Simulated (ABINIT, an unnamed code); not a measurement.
# Lattice dynamics of BaSi2 (P-3m1) in two programs

Aim: the phonon dispersion of BaSi2 (P-3m1), checked by a second program.

Calculated with ABINIT 10.8.3; DFT PBEsol, scalar-relativistic, plane waves, PseudoDojo norm-conserving pseudopotentials.

## (1) Starting point

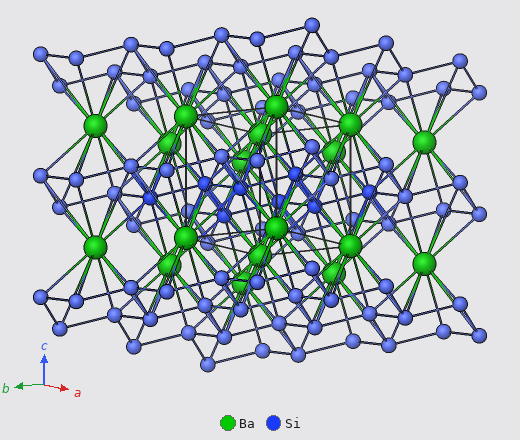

The starting structure, seen from a free direction (barium green, silicon blue). 2×2×1 cells are drawn. Some periodic images of atoms are drawn too.

## (2) A first look

A first run with smearing and empty bands tells whether the crystal has a gap, which decides between fixed occupations and smearing later on.

Contents of probe.abi:

```
# ground state
tolvrs 1.0d-08
prtden 1
prtwf 1

# basis, mesh and filling
ecut 21.5
ngkpt 6 6 4
nshiftk 1
shiftk 0.0 0.0 0.0
istwfk *1
occopt 7
tsmear 0.005
nband 15
nstep 100
diemac 9.0
prtebands 0
prtgsr 0

# cell and atoms
acell 3*1.0 Angstrom
rprim 
    4.047 0.0 0.0
    -2.0235 3.504804809 0.0
    0.0 0.0 5.33
ntypat 2
znucl 56 14
natom 3
typat 1 2 2
xred 
    0.0 0.0 0.0
    1/3 2/3 0.4320000000
    2/3 1/3 0.5680000000
pp_dirpath "./pseudo"
pseudos "Ba.upf, Si.upf"
```

On the command line:

```
$ OMP_NUM_THREADS=1 mpirun -n 16 abinit probe.abi > probe.log
```

Numbers of over 12 decimals in the logs are rounded to 6 here.

probe.abo, the main output file:

```text
[banners, grids, parts of the stress and lines that vanish by symmetry left out]
- input  file    -> probe.abi
- output file    -> probe.abo
- root for input  files -> probei
[...]
Symmetries : space group P-3 m 1 (#164); Bravais hP (primitive hexag.)
[...]
mpw =        2460          nfft =       46080          nkpt =          24
[...]
== DATASET  1 ==================================================================
[...]
-    --> not optimal distribution: autoparal keyword recommended in input file <--
[...]
cutoff_energies: {ecut:  21.5, pawecutdg:  -1.0, }
[...]
ETOT  1  -36.588164406118    -3.659E+01 2.518E-02 1.073E+01
 ETOT  2  -36.602097977292    -1.393E-02 3.229E-03 7.461E-01
 ETOT  3  -36.602255428866    -1.575E-04 1.192E-03 8.320E-03
 ETOT  4  -36.602256812660    -1.384E-06 4.832E-04 4.062E-04
 ETOT  5  -36.602256876016    -6.336E-08 3.088E-04 1.149E-05
 ETOT  6  -36.602256877711    -1.695E-09 4.103E-04 3.500E-07
 ETOT  7  -36.602256877758    -4.659E-11 6.904E-04 9.031E-10
 At SCF step    7       vres2   =  9.03E-10 < tolvrs=  1.00E-08 =>converged.
[...]
sigma(1 1)=  2.45206777E-05  sigma(3 2)=  0.00000000E+00
  sigma(2 2)=  2.45206779E-05  sigma(3 1)=  0.00000000E+00
  sigma(3 3)=  6.66644733E-05  sigma(2 1)=  0.00000000E+00
[...]
convergence: {deltae: -4.659E-11, res2:  9.031E-10, residm:  6.904E-04, diffor: null, }
etotal    :  -3.66022569E+01
[...]
sigma(1 1)=  2.45206777E-05  sigma(3 2)=  0.00000000E+00
  sigma(2 2)=  2.45206779E-05  sigma(3 1)=  0.00000000E+00
  sigma(3 3)=  6.66644733E-05  sigma(2 1)=  0.00000000E+00
[...]
- sigma(1 1)=  7.21423244E-01  sigma(3 2)=  0.00000000E+00
- sigma(2 2)=  7.21423250E-01  sigma(3 1)=  0.00000000E+00
- sigma(3 3)=  1.96133652E+00  sigma(2 1)=  0.00000000E+00
[...]
fcart     -0.0000000000E+00 -1.0841394910E-28 -5.7824115866E-19
           strten      2.4520677664E-05  2.4520677857E-05  6.6664473281E-05
================================================================================

[key lines of the parts left out:]
pressure_GPa:  -1.1347E+00
```

Wall time 4.4 s (16 MPI ranks of Arm Neoverse V1, shared host); 68 s of CPU time.

Numbers from this step:

```yaml
volume_per_atom: 25.20 Å³
pressure: -1.135 GPa
gap_on_the_k_mesh: 0 eV
```

No gap opens on this mesh, so smearing is kept; the printed pressure holds the stress of the finite basis too.

## (3) Relaxation

The harmonic expansion needs vanishing forces, and a free crystal bears no stress, so cell and atoms are brought to rest. Stress is more sensitive to the basis than forces are: the last 3 Ha under the cutoff are smoothed with ecutsm, and the cutoff is raised above that of the later runs.

Contents of relax.abi:

```
# relaxation
ionmov 2
optcell 2
dilatmx 1.08
ntime 40
tolmxf 1.0d-05
tolvrs 1.0d-14
prtwf 0
prtden 0
chksymtnons 0

# basis, mesh and filling
ecut 28.0
ecutsm 3.0
ngkpt 12 12 8
nshiftk 1
shiftk 0.0 0.0 0.0
istwfk *1
occopt 7
tsmear 0.01
nband 15
nstep 100
diemac 1000000.0
prtebands 0
prtgsr 0

# cell and atoms
acell 3*1.0 Angstrom
rprim 
    4.047 0.0 0.0
    -2.0235 3.504804809 0.0
    0.0 0.0 5.33
ntypat 2
znucl 56 14
natom 3
typat 1 2 2
xred 
    0.0 0.0 0.0
    1/3 2/3 0.4320000000
    2/3 1/3 0.5680000000
pp_dirpath "./pseudo"
pseudos "Ba.upf, Si.upf"
```

On the command line:

```
$ OMP_NUM_THREADS=1 mpirun -n 16 abinit relax.abi > relax.log
```

relax.abo, the main output file:

```text
[banners, grids, parts of the stress and lines that vanish by symmetry left out]
- input  file    -> relax.abi
- output file    -> relax.abo
- root for input  files -> relaxi
[...]
Symmetries : space group P-3 m 1 (#164); Bravais hP (primitive hexag.)
[...]
mpw =        4576          nfft =       86400          nkpt =         131
[...]
== DATASET  1 ==================================================================
[...]
cutoff_energies: {ecut:  28.0, pawecutdg:  -1.0, }
[...]
ETOT  1  -36.587754688802    -3.659E+01 2.226E-02 1.938E+01
 ETOT  2  -36.602189902753    -1.444E-02 8.074E-03 1.108E+00
 ETOT  3  -36.602278973819    -8.907E-05 3.440E-03 3.838E-02
 ETOT  4  -36.602282119625    -3.146E-06 2.142E-03 9.524E-04
 ETOT  5  -36.602282196996    -7.737E-08 1.059E-03 1.609E-05
[...]
At SCF step   10       vres2   =  3.96E-15 < tolvrs=  1.00E-14 =>converged.
[...]
sigma(1 1)=  3.03561686E-05  sigma(3 2)=  0.00000000E+00
  sigma(2 2)=  3.03561688E-05  sigma(3 1)=  0.00000000E+00
  sigma(3 3)=  4.86715652E-05  sigma(2 1)=  0.00000000E+00
[...]
convergence: {deltae: -4.547E-13, res2:  3.962E-15, residm:  7.646E-04, diffor: null, }
etotal    :  -3.66022822E+01
[...]
ETOT  1  -36.602365208251    -3.660E+01 2.967E+01 7.915E-02
[...]
At SCF step    9       vres2   =  2.09E-15 < tolvrs=  1.00E-14 =>converged.
[...]
sigma(1 1)=  2.45677579E-05  sigma(3 2)=  0.00000000E+00
  sigma(2 2)=  2.45677581E-05  sigma(3 1)=  0.00000000E+00
  sigma(3 3)=  4.37472121E-05  sigma(2 1)=  0.00000000E+00
[...]
convergence: {deltae: -1.066E-13, res2:  2.091E-15, residm:  6.526E-02, diffor: null, }
etotal    :  -3.66023726E+01
[...]
ETOT  1  -36.602279780657    -3.660E+01 4.423E+02 4.696E+00
[...]
At SCF step   10       vres2   =  1.22E-15 < tolvrs=  1.00E-14 =>converged.
[...]
sigma(1 1)= -2.54863661E-05  sigma(3 2)=  0.00000000E+00
  sigma(2 2)= -2.54863659E-05  sigma(3 1)=  0.00000000E+00
  sigma(3 3)=  9.72034860E-07  sigma(2 1)=  0.00000000E+00
[...]
convergence: {deltae: -4.263E-14, res2:  1.221E-15, residm:  1.665E+00, diffor: null, }
etotal    :  -3.66027460E+01
[...]
ETOT  1  -36.602771009667    -3.660E+01 2.122E-04 6.940E-02
[...]
At SCF step    9       vres2   =  1.11E-16 < tolvrs=  1.00E-14 =>converged.
[...]
sigma(1 1)= -2.45228717E-05  sigma(3 2)=  0.00000000E+00
  sigma(2 2)= -2.45228715E-05  sigma(3 1)=  0.00000000E+00
  sigma(3 3)=  4.85278466E-07  sigma(2 1)=  0.00000000E+00
[...]
convergence: {deltae: -3.340E-13, res2:  1.113E-16, residm:  6.385E-06, diffor: null, }
etotal    :  -3.66027765E+01
[...]
ETOT  1  -36.601950964659    -3.660E+01 1.491E+01 1.319E+01
[...]
sigma(1 1)= -2.41471019E-06  sigma(3 2)=  0.00000000E+00
  sigma(2 2)= -2.41470998E-06  sigma(3 1)=  0.00000000E+00
[...]
convergence: {deltae:  1.208E-13, res2:  2.221E-16, residm:  2.912E-01, diffor: null, }
etotal    :  -3.66030097E+01
[...]
ETOT  1  -36.602978893935    -3.660E+01 1.315E+02 4.655E-01
[...]
convergence: {deltae: -3.055E-13, res2:  5.160E-16, residm:  1.211E-01, diffor: null, }
etotal    :  -3.66030189E+01
[...]
ETOT  1  -36.603015761540    -3.660E+01 1.727E+00 4.178E-02
[...]
convergence: {deltae:  3.482E-13, res2:  5.411E-17, residm:  1.406E-04, diffor: null, }
etotal    :  -3.66030194E+01
[...]
ETOT  1  -36.603019420571    -3.660E+01 2.201E-04 2.115E-04
[...]
convergence: {deltae:  4.121E-13, res2:  5.645E-15, residm:  3.782E-07, diffor: null, }
etotal    :  -3.66030194E+01
[...]
ETOT  1  -36.603019439118    -3.660E+01 3.131E-07 4.163E-06
[...]
At SCF step    6       vres2   =  4.58E-15 < tolvrs=  1.00E-14 =>converged.
[...]
sigma(2 2)=  4.22326367E-08  sigma(3 1)=  0.00000000E+00
  sigma(3 3)= -1.19663487E-07  sigma(2 1)=  0.00000000E+00
[...]
convergence: {deltae: -2.984E-13, res2:  4.576E-15, residm:  1.770E-07, diffor: null, }
etotal    :  -3.66030194E+01
[...]
ETOT  1  -36.603019435644    -3.660E+01 9.388E-06 6.607E-05
[...]
ETOT  6  -36.603019441212    -3.979E-13 8.442E-08 7.608E-14
 ETOT  7  -36.603019441212     2.345E-13 1.190E-06 8.848E-16
 At SCF step    7       vres2   =  8.85E-16 < tolvrs=  1.00E-14 =>converged.
[...]
sigma(1 1)=  1.86499056E-08  sigma(3 2)=  0.00000000E+00
  sigma(2 2)=  1.86501085E-08  sigma(3 1)=  0.00000000E+00
  sigma(3 3)= -4.78871362E-08  sigma(2 1)=  0.00000000E+00
[...]
convergence: {deltae:  2.345E-13, res2:  8.848E-16, residm:  1.190E-06, diffor: null, }
etotal    :  -3.66030194E+01
[...]
At Broyd/MD step  10, gradients are converged :
[...]
sigma(1 1)=  1.86499056E-08  sigma(3 2)=  0.00000000E+00
  sigma(2 2)=  1.86501085E-08  sigma(3 1)=  0.00000000E+00
  sigma(3 3)= -4.78871362E-08  sigma(2 1)=  0.00000000E+00
[...]
- sigma(1 1)=  5.48699165E-04  sigma(3 2)=  0.00000000E+00
- sigma(2 2)=  5.48705136E-04  sigma(3 1)=  0.00000000E+00
- sigma(3 3)= -1.40888819E-03  sigma(2 1)=  0.00000000E+00
[...]
fcart     -0.0000000000E+00  2.1694836928E-28 -0.0000000000E+00
           strten      1.8649905557E-08  1.8650108490E-08 -4.7887136151E-08
================================================================================

[key lines of the parts left out:]
pressure_GPa:   1.0383E-04
Total energy (etotal) [Ha]= -3.66030194412122E+01
```

The job ended after 3.3 min (16 MPI ranks).

Step by step:

| step | energy less that of the first step (eV) | largest force (eV/Å) | volume (Å³) |
| --- | --- | --- | --- |
| 1 | 0.0000 | 0.2028 | 75.60 |
| 2 | -0.0025 | 0.1955 | 75.35 |
| 3 | -0.0126 | 0.1321 | 73.36 |
| 4 | -0.0135 | 0.1224 | 73.36 |
| 5 | -0.0198 | 0.0212 | 73.60 |
| 6 | -0.0200 | 0.0053 | 73.57 |
| 7 | -0.0201 | 0.0007 | 73.56 |
| 8 | -0.0201 | 0.0004 | 73.56 |
| 9 | -0.0201 | 0.0003 | 73.56 |
| 10 | -0.0201 | 0.0000 | 73.56 |

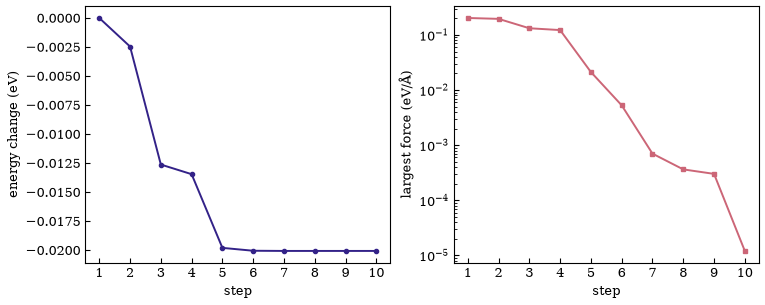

Energy and largest force along the relaxation.

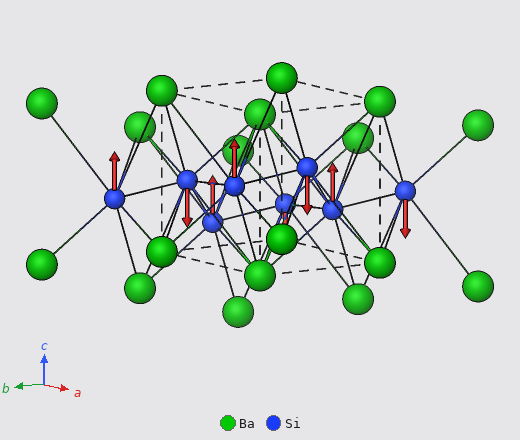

Displacements in the relaxation, exaggerated, measured against the changing cell; the longest in the cell stands for 0.06 Å. 2×2×1 cells are drawn. Some periodic images of atoms are drawn too.

| conventional cell, symmetrised | before | after | change |
| --- | --- | --- | --- |
| a (Å) | 4.047 | 4.045 | -0.1 % |
| b (Å) | 4.047 | 4.045 | -0.1 % |
| c (Å) | 5.330 | 5.192 | -2.6 % |
| volume (Å³/atom) | 25.20 | 24.52 | -2.7 % |

The atoms that moved most (Å, as changes of fractional coordinates times the final cell):

| atom | dx | dy | dz | length |
| --- | --- | --- | --- | --- |
| Si2 | 0.000 | 0.000 | 0.062 | 0.062 |
| Si3 | 0.000 | 0.000 | -0.062 | 0.062 |

The relaxed structure:

```
Ba Si
1.0
     4.04475    0.00000    0.00000
    -2.02238    3.50286    0.00000
     0.00000    0.00000    5.19175
Ba Si
1 2
Direct
  0.00000 0.00000 0.00000
  0.33333 0.66667 0.44394
  0.66667 0.33333 0.55606
```

Read from the output:

```yaml
volume_per_atom: 24.52 Å³
pressure: 1.04e-4 GPa
```

The volume changes by -2.7 % in this run and stands -2.7 % from the first cell.

## (4) Ground state

First-order wavefunctions inherit every error of the ground state, hence the very tight tolvrs. Smearing stays on, as the first look found no gap above 0.3 eV.

Contents of gs.abi:

```
# ground state
tolvrs 1.0d-16
prtden 1
prtwf 1

# basis, mesh and filling
ecut 21.5
ngkpt 12 12 8
nshiftk 1
shiftk 0.0 0.0 0.0
istwfk *1
occopt 7
tsmear 0.01
nband 15
nstep 100
diemac 1000000.0
prtebands 0
prtgsr 0

# cell and atoms
acell 3*1.0 Angstrom
rprim 
    4.04475271 0.0 0.0
    -2.022376355 3.502858599 0.0
    0.0 0.0 5.191753269
ntypat 2
znucl 56 14
natom 3
typat 1 2 2
xred 
    0.0 0.0 0.0
    1/3 2/3 0.4439354224
    2/3 1/3 0.5560645776
pp_dirpath "./pseudo"
pseudos "Ba.upf, Si.upf"
```

On the command line:

```
$ OMP_NUM_THREADS=1 mpirun -n 16 abinit gs.abi > gs.log
```

gs.abo, the main output file:

```text
[banners, grids, parts of the stress and lines that vanish by symmetry left out]
- input  file    -> gs.abi
- output file    -> gs.abo
- root for input  files -> gsi
[...]
Symmetries : space group P-3 m 1 (#164); Bravais hP (primitive hexag.)
[...]
mpw =        2386          nfft =       46080          nkpt =         131
[...]
== DATASET  1 ==================================================================
[...]
cutoff_energies: {ecut:  21.5, pawecutdg:  -1.0, }
[...]
ETOT  1  -36.590053969029    -3.659E+01 2.343E-02 9.382E+00
 ETOT  2  -36.602934592696    -1.288E-02 6.528E-03 3.647E-01
 ETOT  3  -36.602997941219    -6.335E-05 2.779E-03 1.340E-02
 ETOT  4  -36.603000073386    -2.132E-06 1.761E-03 3.151E-04
 ETOT  5  -36.603000122099    -4.871E-08 1.823E-03 5.884E-06
[...]
ETOT 10  -36.603000122924    -9.948E-14 1.628E-04 2.858E-15
 ETOT 11  -36.603000122924    -8.527E-14 1.557E-04 3.305E-17
 At SCF step   11       vres2   =  3.31E-17 < tolvrs=  1.00E-16 =>converged.
[...]
sigma(1 1)=  2.54998810E-07  sigma(3 2)=  0.00000000E+00
  sigma(2 2)=  2.54998609E-07  sigma(3 1)=  0.00000000E+00
  sigma(3 3)=  1.78511678E-07  sigma(2 1)=  0.00000000E+00
[...]
convergence: {deltae: -8.527E-14, res2:  3.305E-17, residm:  1.557E-04, diffor: null, }
etotal    :  -3.66030001E+01
[...]
sigma(1 1)=  2.54998810E-07  sigma(3 2)=  0.00000000E+00
  sigma(2 2)=  2.54998609E-07  sigma(3 1)=  0.00000000E+00
  sigma(3 3)=  1.78511678E-07  sigma(2 1)=  0.00000000E+00
[...]
- sigma(1 1)=  7.50232399E-03  sigma(3 2)=  0.00000000E+00
- sigma(2 2)=  7.50231810E-03  sigma(3 1)=  0.00000000E+00
- sigma(3 3)=  5.25199489E-03  sigma(2 1)=  0.00000000E+00
[...]
fcart      9.3941399493E-29 -5.4237092283E-29 -3.5293039469E-23
           strten      2.5499880950E-07  2.5499860920E-07  1.7851167781E-07
================================================================================

[key lines of the parts left out:]
pressure_GPa:  -6.7522E-03
```

It took 13 s on 16 MPI ranks; 3.4 min of CPU time.

Read from the output:

```yaml
pressure: -0.006752 GPa
```

The cell stands at -0.0068 GPa, close enough for phonons.

(Continued in part 2 of 4.)

[Host names and launcher messages were left out of these logs when they were recorded.]

[Logs are printed without paths, hosts, clocks, repeated set-up lines and the standing remarks that a program may print on its own settings, such as how far it seeks lower states.]

[Hosts, paths, dates, database ids (printed as entryN), source tags and the programs' standing remarks are cut or masked in the printed files.]
